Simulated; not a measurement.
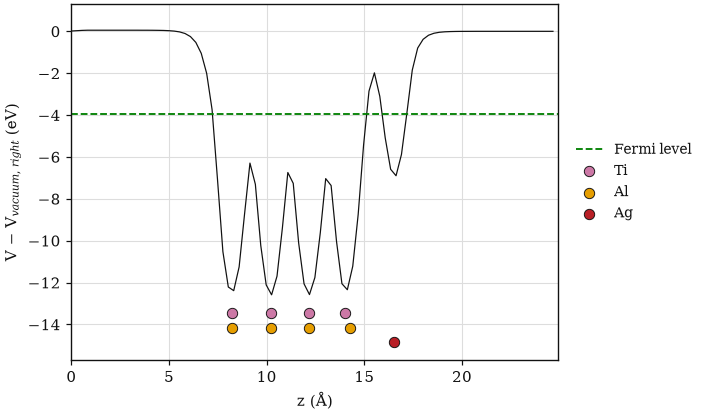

Plane-averaged electrostatic potential energy of an electron across the slab; circles at the bottom mark the heights of the atoms (positions after relaxation).

Structure: a (110) slab cut from TiAl (P4/mmm), of composition Ti4Al4Ag (not the bulk's), ended by TiAl planes, 9 atoms in the cell.

Computed with an electronic-structure code: DFT PBEsol, scalar-relativistic, plane waves, PAW, no spin polarisation, 7×7×1 k mesh, Gaussian smearing of 0.1 eV.

> Read off the work function of each face.

The work function is 3.95 eV on the top face and 4.01 eV on the bottom face. The two vacuum levels nearly agree, so the slab has next to no dipole along its normal.

> How thick are slab and vacuum?

The outermost atoms are 8.3 Å apart, which leaves 16.6 Å of vacuum in a cell 24.9 Å high.

The PBEsol relaxation behind this (9 atoms in its input) needed 2.5 min of wall time on one thread of Intel Xeon Platinum 8488C (Sapphire Rapids), with a peak memory of 0.69 GiB. The host was shared with other jobs. The program was a development build.
